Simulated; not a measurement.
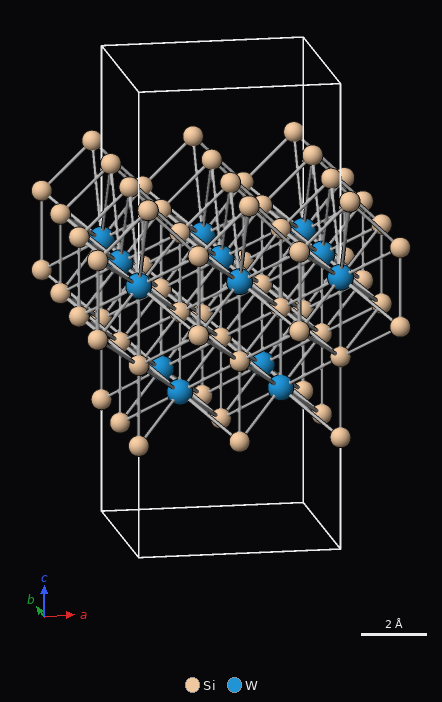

The structure as given in the input (ball-and-stick view of the 2 × 2 repeat of the cell, with the vacuum cut short, seen slightly off an axis; bonded neighbours outside the cell are drawn too). An atom can appear more than once, as a periodic image.

## Run report: W2Si5, geometry relaxation (part 1 of 2)

The run: geometry relaxation of W2Si5 (slab, 7 atoms in the cell). Method and program: DFT PBEsol, scalar-relativistic, plane waves, PAW, no spin polarisation.

The structure derives from an entry of the Crystallography Open Database. The input holds or restrains some coordinates. Forces given for the steps count only the free coordinates. It belongs to a series of runs on one base structure; here: Si put at a bridge Si-Si site.

The program's output
```
Engine: dft, x86_64-unknown-linux-gnu
Pseudopotentials: kind: paw
Pseudopotential: Si, paw, valence charge 4, recommended cutoff 420 eV (normal), Si.paw
Pseudopotential: W, paw, valence charge 14, recommended cutoff 420 eV (normal), W.paw
Functional definition: PBEsol
  exchange = pbesol_x
  correlation = pbesol_c
Crystal: 7 atoms, lattice volume = 261.476 Å³
Basis set: ecut = 420 eV, 5133 PW (Γ), exchange–correlation on 48×48×360 points (8 copies of the dense FFT grid, shifted against one another)
Bands: 31, of which v1, the nominal top of the filled ones, is band 24 counted from 1 (23 counted from 0)
Symmetry: 4 space group operations
Space group: Pmm2 (ITA 25), of the structure as read, at distance tolerance 6.4e-5 Å
k-points: 25 of 81
Non-local potential: Si, projectors of the file, l = 0: 2, l = 1: 2, l = 2: 2
Non-local potential: W, projectors of the file, l = 0: 3, l = 1: 2, l = 2: 2, l = 3: 1
PAW form: soft (Blöchl's): semilocal exchange-correlation on the pseudo side does not see the compensation charge
PAW frozen core: Si, regenerated for the run's functional, and the local potential with it (the file was generated under x = pbe(κ = 0.804, μ = 0.2195149727645171), c = pbe(β = 0.06672455060314922))
PAW frozen core: W, regenerated for the run's functional, and the local potential with it (the file was generated under x = pbe(κ = 0.804, μ = 0.2195149727645171), c = pbe(β = 0.06672455060314922))
PAW one-centre angular grid: Si, 110 points (default); XC on 64 Gauss nodes
PAW one-centre angular grid: W, 590 points (default); XC on 64 Gauss nodes
Initial density: superposition of atomic densities (neutral atoms: chi_scale 0, normalization atom), corrected by the library's trained network
Initial wavefunctions: pseudopotential atomic-orbital guess
Functional: x = pbesol(κ = 0.804, μ = 0.12345679012345678), c = pbesol(β = 0.046)
SCF iter   1: F=—  HF=-23619.369104 eV  |F-HF|=—  |Δ(HF+E_count)|=         —  Δρ=6.68e-3  dr2=1.90e0  ethr=1.77e-3  p=0.003 e·Å  D=2.24e-3 V/Å  ΔV_dip=-0.06 eV  dr2_dipole=4.27e-1  V_vac-E_F(+/−)=4.98/5.03 eV  ⟨swp⟩=11.8  Hψ=5310  notcnv=0
efield: sawtooth ramp at fractional position 0.9690 (placed from the atoms, in the widest stretch of the axis that holds none; the zero of the levels goes with the place), width 0.0400; the density the first Hamiltonian is built on has a dipole p = 0.003 e·Å; the dipole correction subtracts the counter field D = 2.24e-3 V/Å, which shifts the + side's vacuum level by -0.06 eV against the − side's; the planar-averaged density in the ramp window peaks in size at 1.3e-5 e/Å³
preconditioner: auto → LDOS  [metal: Δε(μ)=0.102 eV  Ē_g=6.957 eV  σ=0.100 eV  W_gap=0.49  n_scr=36 (ndim 8)  ℏωp=13.0 eV  f_vac=0.539  D(μ)=2.57/eV (n_scr^D=10)  β→1.0]
SCF iter   2: F=—  HF=-23619.312668 eV  |F-HF|=—  |Δ(HF+E_count)|=   5.64e-2  Δρ=4.09e-3  dr2=4.91e-1  ethr=1.77e-3  p=-0.004 e·Å  D=-2.95e-3 V/Å  ΔV_dip=0.08 eV  dr2_dipole=3.96e-2  V_vac-E_F(+/−)=4.70/4.63 eV  ⟨swp⟩=3.2  Hψ=1339  notcnv=0  defer=44
SCF iter   3: F=—  HF=-23619.272187 eV  |F-HF|=—  |Δ(HF+E_count)|=   4.05e-2  Δρ=8.56e-4  dr2=8.25e-3  ethr=1.02e-3  p=-0.006 e·Å  D=-4.37e-3 V/Å  ΔV_dip=0.11 eV  dr2_dipole=8.70e-4  V_vac-E_F(+/−)=4.76/4.65 eV  ⟨swp⟩=2.2  Hψ=992  notcnv=0  defer=44
SCF iter   4: F=—  HF=-23619.274493 eV  |F-HF|=—  |Δ(HF+E_count)|=   2.31e-3  Δρ=2.65e-4  dr2=1.34e-3  ethr=1.72e-5  p=-0.009 e·Å  D=-6.22e-3 V/Å  ΔV_dip=0.16 eV  dr2_dipole=3.85e-5  V_vac-E_F(+/−)=4.76/4.60 eV  ⟨swp⟩=2.3  Hψ=1264  notcnv=0  defer=42
SCF iter   5: F=—  HF=-23619.274448 eV  |F-HF|=—  |Δ(HF+E_count)|=   4.48e-5  Δρ=8.60e-5  dr2=1.04e-4  ethr=2.79e-6  p=-0.010 e·Å  D=-6.65e-3 V/Å  ΔV_dip=0.17 eV  dr2_dipole=1.46e-7  V_vac-E_F(+/−)=4.75/4.58 eV  ⟨swp⟩=2.1  Hψ=1017  notcnv=0  defer=42
SCF iter   6: F=-23619.274447 eV  HF=-23619.274450 eV  |F-HF|=3.09e-6  |Δ(HF+E_count)|=   1.76e-6  Δρ=3.21e-5  dr2=6.29e-6  ethr=4.69e-8  p=-0.010 e·Å  D=-6.98e-3 V/Å  ΔV_dip=0.18 eV  dr2_dipole=3.84e-8  V_vac-E_F(+/−)=4.75/4.58 eV  ⟨swp⟩=25.4  Hψ=9773  notcnv=0
SCF 1 converged in 6 iterations: F = -23619.274447 eV  dr2 = 6.29e-6
  greatest PAW one-centre occupation: 1.000 electrons in one spin orbital (limit 2), on the W atom at site 1 (counted from 0), in its partial waves of l = 0
relax step   1: F+E_penalty+E_count = -23619.27444668 eV  Δ(F+E_penalty+E_count) = +0.000e0 eV  max|allowed force component| = 1.846e0 eV/Å  Δτ_max = 0.0000 Å  (6 SCF iters, dr2 threshold 2.25e-5 eV, accepted)
Initial density: handed on by an earlier stage of this run
Initial wavefunctions: those handed on with the density
iter 1 solved again at ethr=1.82e-4 eV; its pass at ethr=3.10e-3 eV (dr2=8.73e-2 eV) is discarded
SCF iter   1: F=—  HF=-23619.417096 eV  |F-HF|=—  |Δ(HF+E_count)|=         —  Δρ=3.13e-3  dr2=8.15e-2  ethr=1.82e-4  p=-0.010 e·Å  D=-6.98e-3 V/Å  ΔV_dip=0.18 eV  dr2_dipole=2.17e-2  V_vac-E_F(+/−)=4.72/4.54 eV  ⟨swp⟩=2.2  Hψ=3062  notcnv=0  defer=38
efield: sawtooth ramp at fractional position 0.9690 (handed on by an earlier solve), width 0.0400; the density the first Hamiltonian is built on has a dipole p = -0.010 e·Å; the dipole correction subtracts the counter field D = -6.98e-3 V/Å, which shifts the + side's vacuum level by +0.18 eV against the − side's; the planar-averaged density in the ramp window peaks in size at 2.2e-6 e/Å³
preconditioner: auto → LDOS  [metal: Δε(μ)=0.024 eV  Ē_g=6.881 eV  σ=0.100 eV  W_gap=0.13  n_scr=36 (ndim 8)  ℏωp=13.0 eV  f_vac=0.538  D(μ)=3.27/eV (n_scr^D=12)  β→1.0]
SCF iter   2: F=—  HF=-23619.412741 eV  |F-HF|=—  |Δ(HF+E_count)|=   4.35e-3  Δρ=1.81e-3  dr2=3.38e-2  ethr=1.70e-4  p=-0.007 e·Å  D=-5.08e-3 V/Å  ΔV_dip=0.13 eV  dr2_dipole=2.95e-5  V_vac-E_F(+/−)=4.71/4.58 eV  ⟨swp⟩=2.1  Hψ=1236  notcnv=0  defer=38
SCF iter   3: F=—  HF=-23619.406066 eV  |F-HF|=—  |Δ(HF+E_count)|=   6.68e-3  Δρ=5.57e-4  dr2=3.60e-3  ethr=7.04e-5  p=-0.007 e·Å  D=-4.81e-3 V/Å  ΔV_dip=0.12 eV  dr2_dipole=7.03e-6  V_vac-E_F(+/−)=4.69/4.57 eV  ⟨swp⟩=2.3  Hψ=1262  notcnv=0  defer=38
SCF iter   4: F=—  HF=-23619.405338 eV  |F-HF|=—  |Δ(HF+E_count)|=   7.28e-4  Δρ=9.54e-5  dr2=5.95e-5  ethr=7.50e-6  p=-0.007 e·Å  D=-4.59e-3 V/Å  ΔV_dip=0.12 eV  dr2_dipole=2.47e-6  V_vac-E_F(+/−)=4.69/4.57 eV  ⟨swp⟩=2.9  Hψ=1407  notcnv=0  defer=38
SCF iter   5: F=-23619.405346 eV  HF=-23619.405348 eV  |F-HF|=2.41e-6  |Δ(HF+E_count)|=   1.04e-5  Δρ=2.63e-5  dr2=4.03e-6  ethr=1.24e-7  p=-0.007 e·Å  D=-4.59e-3 V/Å  ΔV_dip=0.12 eV  dr2_dipole=1.17e-6  V_vac-E_F(+/−)=4.69/4.57 eV  ⟨swp⟩=26.8  Hψ=10312  notcnv=0
SCF 2 converged in 5 iterations: F = -23619.405346 eV  dr2 = 4.03e-6
  Residual-converged pass: ⟨swp⟩=1.1  Hψ=877  notcnv=0  max |occ|·‖R‖ = 7.1e-9 eV (tolerance 1.0e-8 eV)  dr2=4.03e-6  dr2_onsite=3.48e-8  max |Δocc| = 4.6e-12
relax step   2: F+E_penalty+E_count = -23619.40534606 eV  Δ(F+E_penalty+E_count) = -1.309e-1 eV  max|allowed force component| = 8.426e-1 eV/Å  Δτ_max = 0.0936 Å  (5 SCF iters, dr2 threshold 1.00e-4 eV, accepted)
SCF iter   1: F=—  HF=-23619.462607 eV  |F-HF|=—  |Δ(HF+E_count)|=         —  Δρ=2.50e-3  dr2=1.91e-1  ethr=9.36e-4  p=-0.007 e·Å  D=-4.59e-3 V/Å  ΔV_dip=0.12 eV  dr2_dipole=6.06e-2  V_vac-E_F(+/−)=4.68/4.57 eV  ⟨swp⟩=3.4  Hψ=1810  notcnv=0  defer=37
efield: sawtooth ramp at fractional position 0.9690 (handed on by an earlier solve), width 0.0400; the density the first Hamiltonian is built on has a dipole p = -0.007 e·Å; the dipole correction subtracts the counter field D = -4.59e-3 V/Å, which shifts the + side's vacuum level by +0.12 eV against the − side's; the planar-averaged density in the ramp window peaks in size at 2.3e-6 e/Å³
preconditioner: auto → LDOS  [metal: Δε(μ)=0.041 eV  Ē_g=6.859 eV  σ=0.100 eV  W_gap=0.23  n_scr=36 (ndim 8)  ℏωp=13.0 eV  f_vac=0.535  D(μ)=2.97/eV (n_scr^D=10)  β→1.0]
SCF iter   2: F=—  HF=-23619.462850 eV  |F-HF|=—  |Δ(HF+E_count)|=   2.44e-4  Δρ=2.19e-3  dr2=1.92e-1  ethr=3.98e-4  p=-0.001 e·Å  D=-8.93e-4 V/Å  ΔV_dip=0.02 eV  dr2_dipole=4.92e-2  V_vac-E_F(+/−)=4.62/4.59 eV  ⟨swp⟩=2.2  Hψ=1332  notcnv=0  defer=37
SCF iter   3: F=—  HF=-23619.450439 eV  |F-HF|=—  |Δ(HF+E_count)|=   1.24e-2  Δρ=3.35e-4  dr2=2.52e-3  ethr=3.98e-4  p=-0.003 e·Å  D=-2.09e-3 V/Å  ΔV_dip=0.05 eV  dr2_dipole=5.32e-4  V_vac-E_F(+/−)=4.63/4.57 eV  ⟨swp⟩=2.0  Hψ=996  notcnv=0  defer=37
SCF iter   4: F=—  HF=-23619.449497 eV  |F-HF|=—  |Δ(HF+E_count)|=   9.42e-4  Δρ=1.16e-4  dr2=1.56e-4  ethr=5.25e-6  p=-0.003 e·Å  D=-1.87e-3 V/Å  ΔV_dip=0.05 eV  dr2_dipole=3.27e-7  V_vac-E_F(+/−)=4.62/4.57 eV  ⟨swp⟩=2.9  Hψ=1364  notcnv=0  defer=36
SCF iter   5: F=-23619.449482 eV  HF=-23619.449492 eV  |F-HF|=1.00e-5  |Δ(HF+E_count)|=   5.84e-6  Δρ=3.79e-5  dr2=1.43e-5  ethr=9.24e-8  p=-0.002 e·Å  D=-1.70e-3 V/Å  ΔV_dip=0.04 eV  dr2_dipole=8.04e-7  V_vac-E_F(+/−)=4.62/4.57 eV  ⟨swp⟩=24.4  Hψ=9922  notcnv=0
SCF 3 converged in 5 iterations: F = -23619.449482 eV  dr2 = 1.43e-5
relax step   3: F+E_penalty+E_count = -23619.44948150 eV  Δ(F+E_penalty+E_count) = -4.414e-2 eV  max|allowed force component| = 9.354e-2 eV/Å  Δτ_max = 0.0711 Å  (5 SCF iters, dr2 threshold 4.44e-5 eV, accepted)
SCF iter   1: F=—  HF=-23619.451041 eV  |F-HF|=—  |Δ(HF+E_count)|=         —  Δρ=6.37e-4  dr2=1.90e-3  ethr=8.87e-4  p=-0.002 e·Å  D=-1.70e-3 V/Å  ΔV_dip=0.04 eV  dr2_dipole=4.78e-5  V_vac-E_F(+/−)=4.61/4.57 eV  ⟨swp⟩=2.0  Hψ=1326  notcnv=0  defer=37
efield: sawtooth ramp at fractional position 0.9690 (handed on by an earlier solve), width 0.0400; the density the first Hamiltonian is built on has a dipole p = -0.002 e·Å; the dipole correction subtracts the counter field D = -1.70e-3 V/Å, which shifts the + side's vacuum level by +0.04 eV against the − side's; the planar-averaged density in the ramp window peaks in size at 2.3e-6 e/Å³
preconditioner: auto → LDOS  [metal: Δε(μ)=0.072 eV  Ē_g=6.834 eV  σ=0.100 eV  W_gap=0.37  n_scr=36 (ndim 8)  ℏωp=13.0 eV  f_vac=0.534  D(μ)=3.79/eV (n_scr^D=12)  β→1.0]
SCF iter   2: F=—  HF=-23619.451154 eV  |F-HF|=—  |Δ(HF+E_count)|=   1.12e-4  Δρ=1.68e-4  dr2=4.68e-4  ethr=3.95e-6  p=-0.002 e·Å  D=-1.40e-3 V/Å  ΔV_dip=0.04 eV  dr2_dipole=1.37e-4  V_vac-E_F(+/−)=4.61/4.57 eV  ⟨swp⟩=3.1  Hψ=1609  notcnv=0  defer=37
SCF iter   3: F=—  HF=-23619.451134 eV  |F-HF|=—  |Δ(HF+E_count)|=   1.96e-5  Δρ=6.11e-5  dr2=4.20e-5  ethr=9.74e-7  p=-0.002 e·Å  D=-1.52e-3 V/Å  ΔV_dip=0.04 eV  dr2_dipole=1.60e-6  V_vac-E_F(+/−)=4.61/4.57 eV  ⟨swp⟩=2.0  Hψ=1028  notcnv=0  defer=37
SCF iter   4: F=—  HF=-23619.451132 eV  |F-HF|=—  |Δ(HF+E_count)|=   1.71e-6  Δρ=2.34e-5  dr2=6.69e-6  ethr=8.76e-8  p=-0.002 e·Å  D=-1.60e-3 V/Å  ΔV_dip=0.04 eV  dr2_dipole=5.61e-7  V_vac-E_F(+/−)=4.61/4.57 eV  ⟨swp⟩=2.6  Hψ=1294  notcnv=0  defer=37
SCF iter   5: F=—  HF=-23619.451132 eV  |F-HF|=—  |Δ(HF+E_count)|=   1.48e-7  Δρ=8.41e-6  dr2=8.60e-7  ethr=1.39e-8  p=-0.002 e·Å  D=-1.61e-3 V/Å  ΔV_dip=0.04 eV  dr2_dipole=1.53e-7  V_vac-E_F(+/−)=4.61/4.57 eV  ⟨swp⟩=2.4  Hψ=1176  notcnv=0  defer=37
SCF iter   6: F=-23619.451132 eV  HF=-23619.451132 eV  |F-HF|=1.48e-8  |Δ(HF+E_count)|=   8.20e-8  Δρ=1.71e-6  dr2=3.92e-8  ethr=2.08e-10  p=-0.002 e·Å  D=-1.62e-3 V/Å  ΔV_dip=0.04 eV  dr2_dipole=8.58e-9  V_vac-E_F(+/−)=4.61/4.57 eV  ⟨swp⟩=20.0  Hψ=8272  notcnv=0
SCF 4 converged in 6 iterations: F = -23619.451132 eV  dr2 = 3.92e-8
relax step   4: F+E_penalty+E_count = -23619.45113216 eV  Δ(F+E_penalty+E_count) = -1.651e-3 eV  max|allowed force component| = 4.778e-2 eV/Å  Δτ_max = 0.0331 Å  (6 SCF iters, accepted)
SCF iter   1: F=—  HF=-23619.451253 eV  |F-HF|=—  |Δ(HF+E_count)|=         —  Δρ=1.13e-4  dr2=1.37e-4  ethr=3.26e-7  p=-0.002 e·Å  D=-1.62e-3 V/Å  ΔV_dip=0.04 eV  dr2_dipole=2.94e-6  V_vac-E_F(+/−)=4.62/4.57 eV  ⟨swp⟩=3.5  Hψ=2087  notcnv=0
efield: sawtooth ramp at fractional position 0.9690 (handed on by an earlier solve), width 0.0400; the density the first Hamiltonian is built on has a dipole p = -0.002 e·Å; the dipole correction subtracts the counter field D = -1.62e-3 V/Å, which shifts the + side's vacuum level by +0.04 eV against the − side's; the planar-averaged density in the ramp window peaks in size at 2.2e-6 e/Å³
SCF iter   2: F=—  HF=-23619.451239 eV  |F-HF|=—  |Δ(HF+E_count)|=   1.40e-5  Δρ=7.68e-5  dr2=8.47e-5  ethr=2.86e-7  p=-0.002 e·Å  D=-1.63e-3 V/Å  ΔV_dip=0.04 eV  dr2_dipole=9.55e-6  V_vac-E_F(+/−)=4.62/4.57 eV  ⟨swp⟩=2.0  Hψ=1343  notcnv=0
SCF iter   3: F=—  HF=-23619.451235 eV  |F-HF|=—  |Δ(HF+E_count)|=   3.57e-6  Δρ=1.52e-5  dr2=2.05e-6  ethr=1.76e-7  p=-0.002 e·Å  D=-1.62e-3 V/Å  ΔV_dip=0.04 eV  dr2_dipole=1.53e-7  V_vac-E_F(+/−)=4.62/4.57 eV  ⟨swp⟩=2.0  Hψ=1086  notcnv=0
SCF iter   4: F=—  HF=-23619.451235 eV  |F-HF|=—  |Δ(HF+E_count)|=   2.07e-7  Δρ=4.33e-6  dr2=3.23e-7  ethr=4.27e-9  p=-0.002 e·Å  D=-1.63e-3 V/Å  ΔV_dip=0.04 eV  dr2_dipole=7.44e-8  V_vac-E_F(+/−)=4.62/4.57 eV  ⟨swp⟩=3.1  Hψ=1553  notcnv=0
SCF iter   5: F=-23619.451235 eV  HF=-23619.451235 eV  |F-HF|=3.90e-8  |Δ(HF+E_count)|=   6.31e-8  Δρ=1.79e-6  dr2=5.34e-8  ethr=2.08e-10  p=-0.002 e·Å  D=-1.64e-3 V/Å  ΔV_dip=0.04 eV  dr2_dipole=1.53e-8  V_vac-E_F(+/−)=4.62/4.57 eV  ⟨swp⟩=17.7  Hψ=7183  notcnv=0
SCF 5 converged in 5 iterations: F = -23619.451235 eV  dr2 = 5.34e-8
relax step   5: F+E_penalty+E_count = -23619.45123492 eV  Δ(F+E_penalty+E_count) = -1.028e-4 eV  max|allowed force component| = 7.702e-3 eV/Å  Δτ_max = 0.0023 Å  (5 SCF iters, accepted)
```

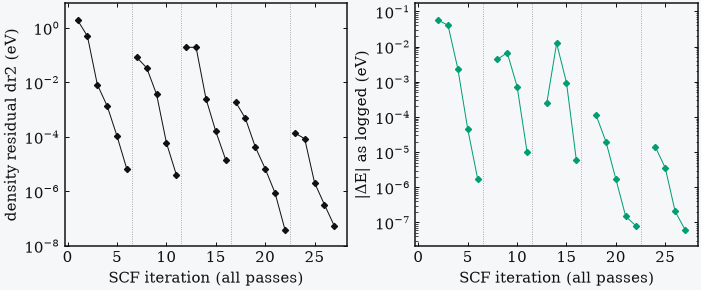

Convergence of the self-consistent field: density residual dr2 and size of the energy change against the SCF iteration. The dotted lines part the SCF passes of the relaxation: geometry steps, rejected trials and re-solves on a re-selected basis. The 5 passes take 5 to 6 iterations each, 27 in all.

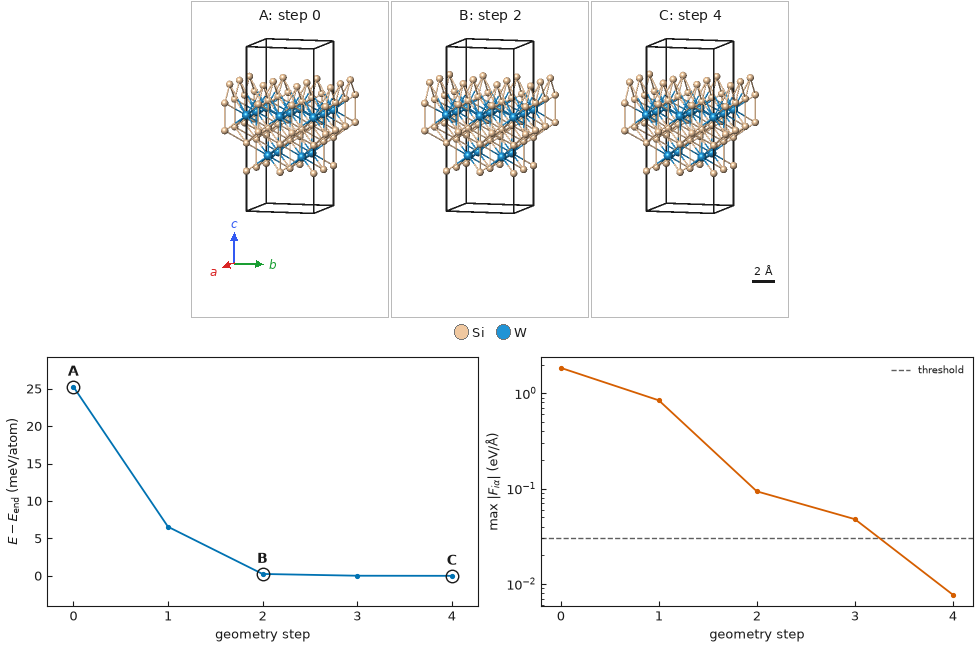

Frames of the restrained relaxation (ball-and-stick view of the 2 × 2 repeat of the cell, with the vacuum cut short, with bonded neighbours outside it, seen slightly off an axis) above the curves, on which the letters mark them (the first geometry is step 0 here and step 1 in the log).

Cost: the PBEsol relaxation behind this (7 atoms in its input) took 30 s of wall time on 2 threads of Intel Xeon 6975P-C (Granite Rapids), with a peak memory of 0.58 GiB. Launch command: `dft run input.yaml --threads 2 --pin off --max-ram 5120MiB --backend cpu --events-out ev --progress --plain --runs-dir out`. The host was shared, so the time is rough. The program was a development build.
